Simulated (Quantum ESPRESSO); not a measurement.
## H (I4/mmm): potentials for phonons

Wanted: the same phonon run on H (I4/mmm) at several levels.

Main program and level: Quantum ESPRESSO 7.5; DFT LDA, scalar-relativistic, plane waves, PseudoDojo norm-conserving pseudopotentials.

### Step 1. Set-up

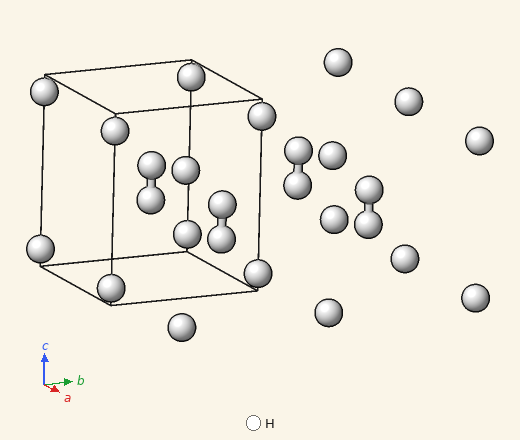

The starting structure, seen slightly off an axis (hydrogen white). 2×2×1 cells are drawn. This picture shows the conventional cell, with its axes. Bonds to atoms that aren't drawn are left out. Some periodic images of atoms are drawn too.

Coordinates:

```cif
data_structure
_symmetry_space_group_name_H-M 'I4/mmm'
_symmetry_Int_Tables_number 139
_cell_length_a 3.3831
_cell_length_b 3.3831
_cell_length_c 4.1169
_cell_angle_alpha 90.000
_cell_angle_beta 90.000
_cell_angle_gamma 90.000
_cell_volume 47.12
loop_
_atom_site_label
_atom_site_type_symbol
_atom_site_symmetry_multiplicity
_atom_site_Wyckoff_symbol
_atom_site_fract_x
_atom_site_fract_y
_atom_site_fract_z
_atom_site_occupancy
H1 H 4 e 0.00000 0.00000 0.90986 1
```

### Step 2. A probe with smearing

A cheap run with smearing and empty bands tells whether the crystal has a gap, which decides between fixed occupations and smearing later on.

probe.in

```
&control
   calculation = 'scf'
   prefix = 'x'
   outdir = './tmp'
   pseudo_dir = './pseudo'
   tprnfor = .true.
   tstress = .true.
   verbosity = 'high'
/
&system
   ibrav = 0
   nat = 2
   ntyp = 1
   ecutwfc = 74.0
   occupations = 'smearing'
   smearing = 'gaussian'
   degauss = 0.01
/
&electrons
   conv_thr = 1.0d-07
   mixing_beta = 0.7
   electron_maxstep = 100
/
ATOMIC_SPECIES
 H       1.0080  H.upf
CELL_PARAMETERS angstrom
    -1.691534470    1.691534470    2.058473990
     1.691534470   -1.691534470    2.058473990
     1.691534470    1.691534470   -2.058473990
ATOMIC_POSITIONS crystal
 H      0.909862290   0.909862290   0.000000000
 H      0.090137710   0.090137710   0.000000000
K_POINTS automatic
 8 8 8 0 0 0
```

The run is started by

```console
$ OMP_NUM_THREADS=1 mpirun -n 4 pw.x -nk 4 -in probe.in > probe.out
```

The log of the run:

```text
[banners, grids, parts of the stress and lines that vanish by symmetry left out]
Program PWSCF v.7.5
     Message from routine setup:
     using ibrav=0 with symmetry is DISCOURAGED, use correct ibrav instead
[...]
kinetic-energy cutoff     =      74.0000  Ry
     charge density cutoff     =     296.0000  Ry
     scf convergence threshold =      1.0E-07
[...]
Exchange-correlation= SLA  PW   NOGX NOGC
                           (   1   4   0   0   0   0   0)
[...]
16 Sym. Ops., with inversion, found
[...]
(     0          1          0      )
                  (     0          0          1      )
[...]
( -0.0000000  1.0000000 -0.0000000 )
                  ( -0.0000000 -0.0000000  1.0000000 )
[...]
(     1          0          0      )
                  (    -1         -1         -1      )
[...]
( -0.0000000  0.0000000 -1.0000000 )
[...]
(    -1         -1         -1      )
                  (     0          1          0      )
[...]
( -1.0000000 -0.0000000  0.0000000 )
                  (  0.0000000  0.0000000 -1.0000000 )
[...]
number of k points=    59  Gaussian smearing, width (Ry)=  0.0100
[...]
End of self-consistent calculation
[...]
the Fermi energy is    -4.5565 ev
!    total energy              =      -2.28029613 Ry
[...]
convergence has been achieved in   4 iterations
[...]
atom    1 type  1   force =     0.00000000   -0.00000000   -0.03566148
     atom    2 type  1   force =    -0.00000000    0.00000000    0.03566148
[...]
Total force =     0.050433     Total SCF correction =     0.000072
[...]
total   stress  (Ry/bohr**3)                   (kbar)     P=        8.33
[...]
XML data file, charge density, pseudopotentials, collected wavefunctions

   JOB DONE.
```

Elapsed: 1.6 s, on 4 MPI ranks of Arm Neoverse V2, shared host.

Read from the output:

| Property | Result |
| --- | --- |
| volume per atom | 11.78 Å³ |
| pressure | 0.8333 GPa |
| gap on the k-mesh | 8.312 eV |

A gap of 8.3 eV opens on this mesh, so the crystal is taken as an insulator; the start stands at 0.83 GPa.

### Step 3. Relaxation

The harmonic expansion starts where the forces on the atoms vanish, and stress shifts the frequencies, so cell and atoms are relaxed with tight thresholds.

relax.in

```
&control
   calculation = 'vc-relax'
   prefix = 'x'
   outdir = './tmp'
   pseudo_dir = './pseudo'
   tprnfor = .true.
   tstress = .true.
   forc_conv_thr = 2.0d-05
   etot_conv_thr = 1.0d-07
   nstep = 40
/
&system
   ibrav = 0
   nat = 2
   ntyp = 1
   ecutwfc = 74.0
   occupations = 'fixed'
   nbnd = 3
/
&electrons
   conv_thr = 1.0d-11
   mixing_beta = 0.7
   electron_maxstep = 100
/
&ions
/
&cell
   press_conv_thr = 0.2
/
ATOMIC_SPECIES
 H       1.0080  H.upf
CELL_PARAMETERS angstrom
    -1.691534470    1.691534470    2.058473990
     1.691534470   -1.691534470    2.058473990
     1.691534470    1.691534470   -2.058473990
ATOMIC_POSITIONS crystal
 H      0.909862290   0.909862290   0.000000000
 H      0.090137710   0.090137710   0.000000000
K_POINTS automatic
 10 10 10 0 0 0
```

The run is started by

```console
$ OMP_NUM_THREADS=1 mpirun -n 4 pw.x -nk 4 -in relax.in > relax.out
```

The log of the run:

```text
[banners, grids, parts of the stress and lines that vanish by symmetry left out]
[banner, memory and clock lines left out]
Program PWSCF v.7.5

[...]
kinetic-energy cutoff     =      74.0000  Ry
     charge density cutoff     =     296.0000  Ry
     scf convergence threshold =      1.0E-11
[...]
energy convergence thresh.=      1.0E-07
     force convergence thresh. =      2.0E-05
     press convergence thresh. =      2.0E-01
     Exchange-correlation= SLA  PW   NOGX NOGC
                           (   1   4   0   0   0   0   0)
[...]
16 Sym. Ops., with inversion, found
[...]
number of k points=   102
[...]
End of self-consistent calculation
[...]
highest occupied, lowest unoccupied level (ev):    -7.8360    0.4749
!    total energy              =      -2.28029617 Ry
[...]
convergence has been achieved in   6 iterations
[...]
atom    1 type  1   force =     0.00000000    0.00000000   -0.03572298
     atom    2 type  1   force =    -0.00000000   -0.00000000    0.03572298
     Total force =     0.050520     Total SCF correction =     0.000000
[...]
total   stress  (Ry/bohr**3)                   (kbar)     P=        8.26
[...]
number of bfgs steps    =   0
[...]
CELL_PARAMETERS (angstrom)
[...]
ATOMIC_POSITIONS (crystal)
H                0.9052705910        0.9052705910       -0.0000000000
H                0.0947294090        0.0947294090       -0.0000000000
[...]
New effective cutoffs (rho, wfc):  296.32   74.18
[...]
End of self-consistent calculation
[...]
highest occupied, lowest unoccupied level (ev):    -7.5585    0.3097
!    total energy              =      -2.28087279 Ry
[...]
convergence has been achieved in   5 iterations
[...]
atom    1 type  1   force =    -0.00000000   -0.00000000    0.01841645
     atom    2 type  1   force =     0.00000000    0.00000000   -0.01841645
     Total force =     0.026045     Total SCF correction =     0.000001
[...]
total   stress  (Ry/bohr**3)                   (kbar)     P=      -15.95
[...]
number of bfgs steps    =   1
[...]
CELL_PARAMETERS (angstrom)
[...]
ATOMIC_POSITIONS (crystal)
H                0.9067704536        0.9067704536       -0.0000000000
H                0.0932295464        0.0932295464       -0.0000000000
[...]
New effective cutoffs (rho, wfc):  296.84   74.31
[...]
End of self-consistent calculation
[...]
highest occupied, lowest unoccupied level (ev):    -7.6423    0.3720
!    total energy              =      -2.28119537 Ry
[...]
convergence has been achieved in   5 iterations
[...]
atom    1 type  1   force =     0.00000000    0.00000000    0.00103086
     atom    2 type  1   force =    -0.00000000   -0.00000000   -0.00103086
     Total force =     0.001458     Total SCF correction =     0.000000
[...]
total   stress  (Ry/bohr**3)                   (kbar)     P=       -7.90
[...]
number of bfgs steps    =   2
[...]
CELL_PARAMETERS (angstrom)
[...]
ATOMIC_POSITIONS (crystal)
[...]
New effective cutoffs (rho, wfc):  297.74   74.54
[...]
End of self-consistent calculation
[...]
highest occupied, lowest unoccupied level (ev):    -7.6417    0.3847
!    total energy              =      -2.28123111 Ry
[...]
atom    1 type  1   force =     0.00000000    0.00000000    0.00055712
     atom    2 type  1   force =    -0.00000000   -0.00000000   -0.00055712
     Total force =     0.000788     Total SCF correction =     0.000000
[...]
total   stress  (Ry/bohr**3)                   (kbar)     P=       -0.51
[...]
number of bfgs steps    =  26
[...]
highest occupied, lowest unoccupied level (ev):    -6.1321    1.0664
!    total energy              =      -2.28351746 Ry
[...]
convergence has been achieved in   4 iterations
[...]
atom    1 type  1   force =     0.00000000    0.00000000    0.00043648
     atom    2 type  1   force =    -0.00000000   -0.00000000   -0.00043648
     Total force =     0.000617     Total SCF correction =     0.000000
[...]
total   stress  (Ry/bohr**3)                   (kbar)     P=       -0.40
[...]
number of bfgs steps    =  27
[...]
highest occupied, lowest unoccupied level (ev):    -6.1265    1.0670
!    total energy              =      -2.28351764 Ry
[...]
convergence has been achieved in   4 iterations
[...]
atom    1 type  1   force =     0.00000000    0.00000000    0.00028516
     atom    2 type  1   force =    -0.00000000   -0.00000000   -0.00028516
     Total force =     0.000403     Total SCF correction =     0.000000
[...]
total   stress  (Ry/bohr**3)                   (kbar)     P=       -0.26
[...]
number of bfgs steps    =  28
[...]
New effective cutoffs (rho, wfc):  427.93  107.10
[...]
highest occupied, lowest unoccupied level (ev):    -6.1182    1.0680
!    total energy              =      -2.28351777 Ry
[...]
convergence has been achieved in   4 iterations
[...]
Total force =     0.000088     Total SCF correction =     0.000000
[...]
total   stress  (Ry/bohr**3)                   (kbar)     P=       -0.06
[...]
number of bfgs steps    =  29
[...]
CELL_PARAMETERS (angstrom)
[...]
ATOMIC_POSITIONS (crystal)
[...]
New effective cutoffs (rho, wfc):  427.88  107.09
[...]
End of self-consistent calculation
[...]
highest occupied, lowest unoccupied level (ev):    -6.1160    1.0682
!    total energy              =      -2.28351777 Ry
[...]
convergence has been achieved in   4 iterations
[...]
Total force =     0.000000     Total SCF correction =     0.000000
[...]
total   stress  (Ry/bohr**3)                   (kbar)     P=        0.00
[...]
bfgs converged in  31 scf cycles and  30 bfgs steps
[...]
End of BFGS Geometry Optimization
     Final enthalpy           =      -2.2835177740 Ry
     File ./tmp/x.bfgs deleted, as requested
[...]
CELL_PARAMETERS (angstrom)
[...]
ATOMIC_POSITIONS (crystal)
H                0.9001808384        0.9001808384        0.0000000000
H                0.0998191616        0.0998191616        0.0000000000
[...]
Final scf calculation at the relaxed structure.
[...]
kinetic-energy cutoff     =      74.0000  Ry
     charge density cutoff     =     296.0000  Ry
     scf convergence threshold =      1.3E-13
[...]
press convergence thresh. =      2.0E-01
     Exchange-correlation= SLA  PW   NOGX NOGC
                           (   1   4   0   0   0   0   0)
[...]
16 Sym. Ops., with inversion, found
[...]
number of k points=   102
[...]
End of self-consistent calculation
[...]
highest occupied, lowest unoccupied level (ev):    -6.1158    1.0683
!    total energy              =      -2.28349379 Ry
[...]
convergence has been achieved in   7 iterations
[...]
atom    1 type  1   force =    -0.00000000   -0.00000000   -0.00000744
     atom    2 type  1   force =     0.00000000    0.00000000    0.00000744
     Total force =     0.000011     Total SCF correction =     0.000000
[...]
total   stress  (Ry/bohr**3)                   (kbar)     P=       -0.30
[...]
XML data file, charge density, pseudopotentials, collected wavefunctions
```

Wall time 30 s (4 MPI ranks); 2 min of CPU time.

The steps of the relaxation (22 of 32):

```
step  energy less that of the first step (eV)  largest force (eV/Å)  pressure (GPa)  volume (Å³)
   1                                   0.0000                0.9185            0.83        23.56
   2                                  -0.0078                0.4735           -1.59        23.66
   4                                  -0.0127                0.0390           -0.67        23.43
   5                                  -0.0134                0.0835           -0.60        23.27
   7                                  -0.0157                0.1687           -0.44        22.70
   8                                  -0.0178                0.2192           -0.34        22.20
  10                                  -0.0250                0.3585           -0.01        20.39
  11                                  -0.0305                0.4601            0.34        18.86
  13                                  -0.0381                0.5646            1.35        15.62
  14                                  -0.0409                0.3711            1.04        15.18
  16                                  -0.0432                0.0105            0.00        15.26
  17                                  -0.0432                0.0177           -0.03        15.27
  19                                  -0.0433                0.0309           -0.07        15.28
  20                                  -0.0433                0.0377           -0.09        15.28
  22                                  -0.0434                0.0516           -0.14        15.30
  23                                  -0.0436                0.0564           -0.15        15.30
  25                                  -0.0438                0.0386           -0.12        15.30
  26                                  -0.0438                0.0243           -0.08        15.29
  28                                  -0.0438                0.0112           -0.04        15.27
  29                                  -0.0438                0.0073           -0.03        15.26
  31                                  -0.0438                0.0000            0.00        15.25
  32                                  -0.0435                0.0002           -0.03        15.25
```

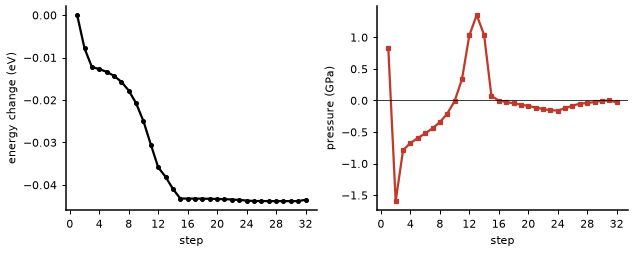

Energy and pressure along the relaxation.

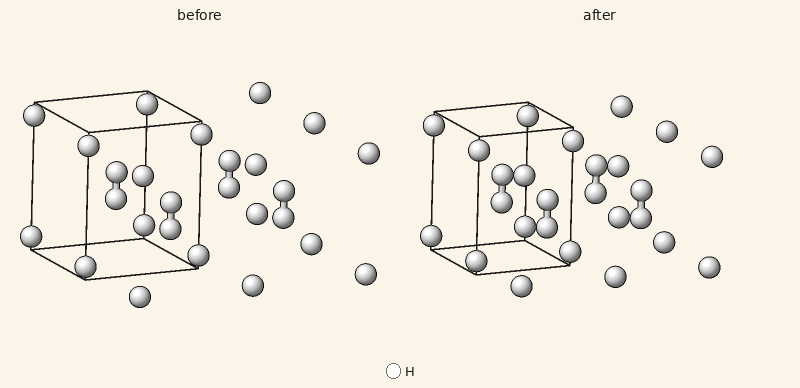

The structure before and after the relaxation, drawn at the same scale. Bonds to atoms that aren't drawn are left out.

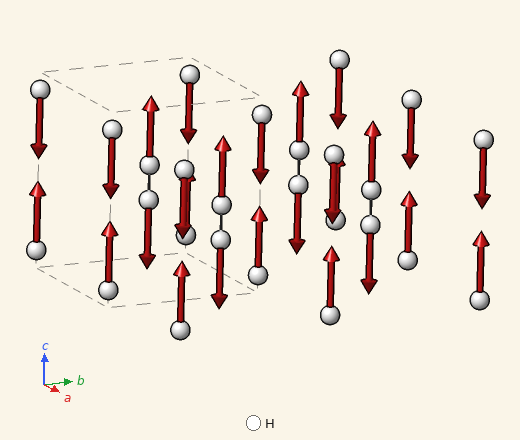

Displacements in the relaxation, exaggerated, measured against the changing cell; the longest in the cell stands for 0.04 Å. Bonds to atoms that aren't drawn are left out. 2×2×1 conventional cells are drawn. Some periodic images of atoms are drawn too.

```csv
cell as run,before,after,change
a (Å),3.156,2.770,-12.2 %
b (Å),3.156,2.770,-12.2 %
c (Å),3.156,2.770,-12.2 %
α (°),115.18,119.00,+3.3 %
β (°),115.18,119.00,+3.3 %
γ (°),98.58,91.74,-6.9 %
volume (Å³/atom),11.78,7.62,-35.3 %
```

The atoms that moved most (Å, as changes of fractional coordinates times the final cell):

```csv
atom,dx,dy,dz,length
H1,0.000,0.000,-0.037,0.037
H2,0.000,0.000,0.037,0.037
```

The relaxed structure:

```xyz
2
Lattice="-1.4059 1.4059 1.9287 1.4059 -1.4059 1.9287 1.4059 1.4059 -1.9287" Properties=species:S:1:pos:R:3 pbc="T T T"
H     0.0000    0.0000    3.4723
H     0.0000    0.0000    0.3850
```

The last row of the table of steps is pw.x's closing run on a basis chosen anew for the final cell, so its energy can jump.

Read from the output:

- volume per atom: 7.624 Å³
- pressure: -0.03 GPa
- gap on the k-mesh: 7.184 eV

The volume changes by -35.3 % from the cell with which this run began.

### Step 4. Ground state

Perturbation theory inherits every error of the wavefunctions, so the threshold is set near the limit of the arithmetic. With a gap, occupations are fixed, which also allows the response to an electric field.

scf.in

```
&control
   calculation = 'scf'
   prefix = 'x'
   outdir = './tmp'
   pseudo_dir = './pseudo'
   tprnfor = .true.
   tstress = .true.
/
&system
   ibrav = 0
   nat = 2
   ntyp = 1
   ecutwfc = 74.0
   occupations = 'fixed'
   nbnd = 3
/
&electrons
   conv_thr = 1.0d-12
   mixing_beta = 0.7
   electron_maxstep = 100
/
ATOMIC_SPECIES
 H       1.0080  H.upf
CELL_PARAMETERS angstrom
    -1.405886566    1.405886566    1.928668408
     1.405886566   -1.405886566    1.928668408
     1.405886566    1.405886566   -1.928668408
ATOMIC_POSITIONS crystal
 H      0.900180838   0.900180838   0.000000000
 H      0.099819162   0.099819162   0.000000000
K_POINTS automatic
 12 12 12 0 0 0
```

The run is started by

```console
$ OMP_NUM_THREADS=1 mpirun -n 4 pw.x -nk 4 -in scf.in > scf.out
```

The log of the run:

```text
[banners, grids, parts of the stress and lines that vanish by symmetry left out]
[banner, memory and clock lines left out]
Program PWSCF v.7.5

[...]
kinetic-energy cutoff     =      74.0000  Ry
     charge density cutoff     =     296.0000  Ry
     scf convergence threshold =      1.0E-12
[...]
Exchange-correlation= SLA  PW   NOGX NOGC
                           (   1   4   0   0   0   0   0)
[...]
16 Sym. Ops., with inversion, found
[...]
number of k points=   163
[...]
End of self-consistent calculation
[...]
highest occupied, lowest unoccupied level (ev):    -6.1158    1.0683
!    total energy              =      -2.28349383 Ry
[...]
convergence has been achieved in   7 iterations
[...]
atom    1 type  1   force =     0.00000000    0.00000000   -0.00000768
     atom    2 type  1   force =    -0.00000000   -0.00000000    0.00000768
     Total force =     0.000011     Total SCF correction =     0.000000
[...]
total   stress  (Ry/bohr**3)                   (kbar)     P=       -0.30
[...]
XML data file, charge density, pseudopotentials, collected wavefunctions
```

The job ended after 2.1 s (4 MPI ranks).

The cell stands at -0.03 GPa, close enough for phonons.

[end of part 1 of 3]

[Host names and launcher messages were left out of these logs when they were recorded.]

[Logs are printed without paths, hosts, clocks, repeated set-up lines and the standing remarks that a program may print on its own settings, such as how far it seeks lower states.]

[Hosts, paths, dates, database ids (printed as entryN), source tags and the programs' standing remarks are cut or masked in the printed files.]
